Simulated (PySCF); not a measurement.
**RbF (SMILES [F][Rb]) at PBE/STO-3G**

What is the vertical ionisation energy of RbF at PBE/STO-3G? The job is set up through a Python script.

Program for the calculation: PySCF 2.14.0.

13 further runs of the same task are left out: 5 that didn't finish, 8 set aside as unsound or not needed.

### Step 1. The structure to begin with

RbF: 2 atoms, total charge 0, spin state singlet. As SMILES, `[F][Rb]`. The shape is that of a PBE0-D4/def2-TZVP optimisation.

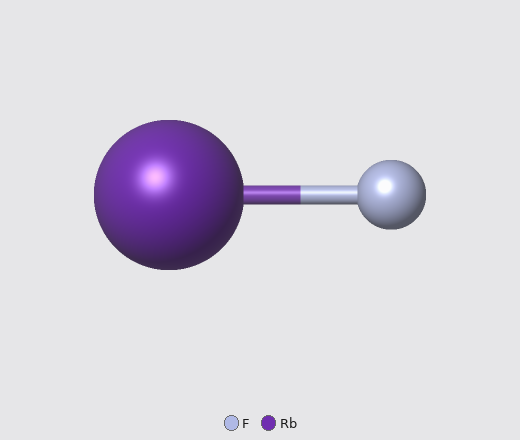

Viewed from a chosen angle; fluorine light blue, rubidium purple.

### Step 2. A single-point energy at PBE/STO-3G

job.py reads:

```python
from pyscf import gto, dft

mol = gto.M(
    atom='''
F        0.000000       0.000000      -0.070970
Rb       0.000000       0.000000       2.268560
''',
    basis='sto-3g',
    charge=0,
    max_memory=1860,
    verbose=4,
)

mf = dft.RKS(mol)
mf.xc = 'pbe'
mf.grids.level = 5
mf.conv_tol = 1e-10
mf.kernel()
if not mf.converged:
    mf = mf.newton().run(mf.mo_coeff, mf.mo_occ)

e_tot = mf.e_tot
print('E = %.10f Eh' % e_tot)
```

The run is started by

```console
$ OMP_NUM_THREADS=1 python job.py
```

Output:

```text
PySCF version 2.14.0

[INPUT] num. atoms = 2
[INPUT] num. electrons = 46
[INPUT] charge = 0
[INPUT] spin (= nelec alpha-beta = 2S) = 0
[INPUT] symmetry False subgroup None
[INPUT] Mole.unit = angstrom
[INPUT] Symbol           X                Y                Z      unit          X                Y                Z       unit  Magmom
[INPUT]  1 F      0.000000000000   0.000000000000  -0.070970000000 AA    0.000000000000   0.000000000000  -0.134113863060 Bohr   0.0
[INPUT]  2 Rb     0.000000000000   0.000000000000   2.268560000000 AA    0.000000000000   0.000000000000   4.286957097143 Bohr   0.0

nuclear repulsion = 75.3211163081303
number of shells = 13
number of NR pGTOs = 81
number of NR cGTOs = 27
basis = sto-3g
ecp = {}

******** <class 'pyscf.dft.rks.RKS'> ********
method = RKS
initial guess = minao
damping factor = 0
level_shift factor = 0
DIIS = <class 'pyscf.scf.diis.CDIIS'>
diis_start_cycle = 1
diis_space = 8
diis_damp = 0
SCF conv_tol = 1e-10
SCF conv_tol_grad = None
SCF max_cycles = 50
direct_scf = True
direct_scf_tol = 1e-13
XC library pyscf.dft.libxc version 7.0.0
    S. Lehtola, C. Steigemann, M. J.T. Oliveira, and M. A.L. Marques.,  SoftwareX 7, 1–5 (2018)
XC functionals = pbe
    J. P. Perdew, K. Burke, and M. Ernzerhof.,  Phys. Rev. Lett. 77, 3865 (1996)
    J. P. Perdew, K. Burke, and M. Ernzerhof.,  Phys. Rev. Lett. 78, 1396 (1997)
    J. P. Perdew, K. Burke, and M. Ernzerhof.,  Phys. Rev. Lett. 77, 3865 (1996)
    J. P. Perdew, K. Burke, and M. Ernzerhof.,  Phys. Rev. Lett. 78, 1396 (1997)
radial grids:
    Treutler-Ahlrichs [JCP 102, 346 (1995); DOI:10.1063/1.469408] (M4) radial grids

becke partition: Becke, JCP 88, 2547 (1988); DOI:10.1063/1.454033
pruning grids: <function nwchem_prune>
grids dens level: 5
symmetrized grids: False
atomic radii adjust function: <function treutler_atomic_radii_adjust>
small_rho_cutoff = 0
Set gradient conv threshold to 1e-05
Initial guess from minao.
tot grids = 91208
init E= -3002.45560436609
  HOMO = -0.493263191933535  LUMO = -0.111508568417537  gap/eV = 10.38807
cycle= 1 E= -3006.67579204284  delta_E= -4.22  |g|= 0.388  |ddm|= 1.41
  HOMO = 0.341416602873622  LUMO = 0.375510704281122  gap/eV = 0.92775
cycle= 2 E= -2995.61234462055  delta_E= 11.1  |g|= 3.73  |ddm|=  8.7

WARN: HOMO 0.265982659538555 == LUMO 0.265982659538557

cycle= 3 E= -3005.19025352405  delta_E= -9.58  |g|= 1.56  |ddm|= 7.21
  HOMO = 0.184072720809189  LUMO = 0.199827669921095  gap/eV = 0.42871
cycle= 4 E= -3006.53759963479  delta_E= -1.35  |g|= 0.77  |ddm|= 4.05
  HOMO = 0.153802102164391  LUMO = 0.170254776715455  gap/eV = 0.44770
cycle= 5 E= -3006.75145283612  delta_E= -0.214  |g|= 0.439  |ddm|= 0.994
  HOMO = 0.137185874808124  LUMO = 0.152175921766078  gap/eV = 0.40790
cycle= 6 E= -3006.80376409732  delta_E= -0.0523  |g|= 0.284  |ddm|= 0.388
  HOMO = 0.0909891261169562  LUMO = 0.143286608337976  gap/eV = 1.42309
cycle= 7 E= -3006.83987920184  delta_E= -0.0361  |g|= 0.093  |ddm|= 1.13
  HOMO = 0.108530238375944  LUMO = 0.144611221136439  gap/eV = 0.98181
cycle= 8 E= -3006.84412043049  delta_E= -0.00424  |g|= 0.0442  |ddm|= 0.444
  HOMO = 0.102948282690105  LUMO = 0.143496592827516  gap/eV = 1.10338
cycle= 9 E= -3006.84521592173  delta_E= -0.0011  |g|= 0.00264  |ddm|= 0.145
  HOMO = 0.103330402574963  LUMO = 0.143555627728633  gap/eV = 1.09458
cycle= 10 E= -3006.84522004532  delta_E= -4.12e-06  |g|= 0.00022  |ddm|= 0.00928
  HOMO = 0.103300675346266  LUMO = 0.143549337758406  gap/eV = 1.09522
cycle= 11 E= -3006.84522007415  delta_E= -2.88e-08  |g|= 2.66e-06  |ddm|= 0.00072
  HOMO = 0.103300928812996  LUMO = 0.143549378139112  gap/eV = 1.09522
cycle= 12 E= -3006.84522007416  delta_E= -6.37e-12  |g|= 3.96e-07  |ddm|= 7.02e-06
  HOMO = 0.103301276310142  LUMO = 0.143549421554499  gap/eV = 1.09521
Extra cycle  E= -3006.84522007415  delta_E= 5.91e-12  |g|= 2.2e-06  |ddm|= 8.2e-06
converged SCF energy = -3006.84522007415
E = -3006.8452200742 Eh
```

Wall time 2.4 s (1 thread of Arm Neoverse V1, shared host); peak memory 0.2 GiB.

### Step 3. The doublet cation

input.py reads:

```python
from pyscf import gto, dft

system = gto.Mole()
system.atom = '''
F    0.000000   0.000000  -0.070970
Rb   0.000000   0.000000   2.268560
'''
system.basis = 'sto-3g'
system.verbose = 4
system.charge = 1
system.max_memory = 1860
system.spin = 1
system.build()

calc0 = dft.UKS(system)
calc0.xc = 'pbe'
calc0.conv_tol = 1e-10
calc0.grids.level = 5
calc0.kernel()
if not calc0.converged:
    calc0 = calc0.newton().run(calc0.mo_coeff, calc0.mo_occ)

e_tot = calc0.e_tot
print('E(%s) = %.9f' % ('PBE', e_tot))
```

The run is started by

```console
$ OMP_NUM_THREADS=1 python input.py
```

Output:

```text
PySCF version 2.14.0

[INPUT] num. atoms = 2
[INPUT] num. electrons = 45
[INPUT] charge = 1
[INPUT] spin (= nelec alpha-beta = 2S) = 1
[INPUT] symmetry False subgroup None
[INPUT] Mole.unit = angstrom
[INPUT] Symbol           X                Y                Z      unit          X                Y                Z       unit  Magmom
[INPUT]  1 F      0.000000000000   0.000000000000  -0.070970000000 AA    0.000000000000   0.000000000000  -0.134113863060 Bohr   0.0
[INPUT]  2 Rb     0.000000000000   0.000000000000   2.268560000000 AA    0.000000000000   0.000000000000   4.286957097143 Bohr   0.0

nuclear repulsion = 75.3211163081303
number of shells = 13
number of NR pGTOs = 81
number of NR cGTOs = 27
basis = sto-3g
ecp = {}

******** <class 'pyscf.dft.uks.UKS'> ********
method = UKS
initial guess = minao
damping factor = 0
level_shift factor = 0
DIIS = <class 'pyscf.scf.diis.CDIIS'>
diis_start_cycle = 1
diis_space = 8
diis_damp = 0
SCF conv_tol = 1e-10
SCF conv_tol_grad = None
SCF max_cycles = 50
direct_scf = True
direct_scf_tol = 1e-13
number electrons alpha = 23  beta = 22
XC library pyscf.dft.libxc version 7.0.0
    S. Lehtola, C. Steigemann, M. J.T. Oliveira, and M. A.L. Marques.,  SoftwareX 7, 1–5 (2018)
XC functionals = pbe
    J. P. Perdew, K. Burke, and M. Ernzerhof.,  Phys. Rev. Lett. 77, 3865 (1996)
    J. P. Perdew, K. Burke, and M. Ernzerhof.,  Phys. Rev. Lett. 78, 1396 (1997)
    J. P. Perdew, K. Burke, and M. Ernzerhof.,  Phys. Rev. Lett. 77, 3865 (1996)
    J. P. Perdew, K. Burke, and M. Ernzerhof.,  Phys. Rev. Lett. 78, 1396 (1997)
radial grids:
    Treutler-Ahlrichs [JCP 102, 346 (1995); DOI:10.1063/1.469408] (M4) radial grids

becke partition: Becke, JCP 88, 2547 (1988); DOI:10.1063/1.454033
pruning grids: <function nwchem_prune>
grids dens level: 5
symmetrized grids: False
atomic radii adjust function: <function treutler_atomic_radii_adjust>
small_rho_cutoff = 0
Set gradient conv threshold to 1e-05
tot grids = 91208
init E= -3002.45560436609
[... the frontier-level lines of each cycle are left out ...]



cycle= 1 E= -3006.72706499486  delta_E= -4.27  |g|= 0.149  |ddm|= 1.26
cycle= 2 E= -3006.7353629366  delta_E= -0.0083  |g|= 0.0675  |ddm|= 0.329
cycle= 3 E= -3006.73813883388  delta_E= -0.00278  |g|= 0.00682  |ddm|= 0.119
cycle= 4 E= -3006.7381761646  delta_E= -3.73e-05  |g|= 0.000708  |ddm|= 0.0175
cycle= 5 E= -3006.7381768817  delta_E= -7.17e-07  |g|= 4.88e-06  |ddm|= 0.00257
cycle= 6 E= -3006.73817688174  delta_E= -4e-11  |g|= 4.15e-07  |ddm|= 2.66e-05
Extra cycle  E= -3006.73817688174  delta_E= -7.28e-12  |g|= 3.96e-07  |ddm|= 1.99e-05
converged SCF energy = -3006.73817688174  <S^2> = 0.75038244  2S+1 = 2.0003824
E(PBE) = -3006.738176882
```

Wall time 2.4 s (1 thread of Arm Neoverse V1, shared host); peak memory 0.2 GiB.

### Step 4. Results

At PBE/STO-3G:

| quantity | value |
| --- | --- |
| singlet RbF: total energy | -3006.84522 Eh |
| singlet RbF: dipole moment | 4.78 D |
| doublet cation: total energy | -3006.73818 Eh |
| doublet cation: HOMO energy (highest over α and β) | -10.62 eV |
| doublet cation: LUMO energy (lowest over α and β) | -9.91 eV |
| doublet cation: ⟨S²⟩ | 0.750 |
| vertical ionisation energy (to the doublet cation), in doubt | 2.913 eV |

**Reading.** The vertical ionisation energy comes to 2.91 eV (67 kcal/mol). This value lies far from the orbital energy or is too small for a neutral ground state: the hole may sit in another orbital, or the first species is not in its lowest state. In a minimal basis such a difference can be off by several eV, whatever the method. Relativity is left out (singlet RbF) although the molecule holds a heavy atom. Relativity is left out (doublet cation) although the molecule holds a heavy atom.
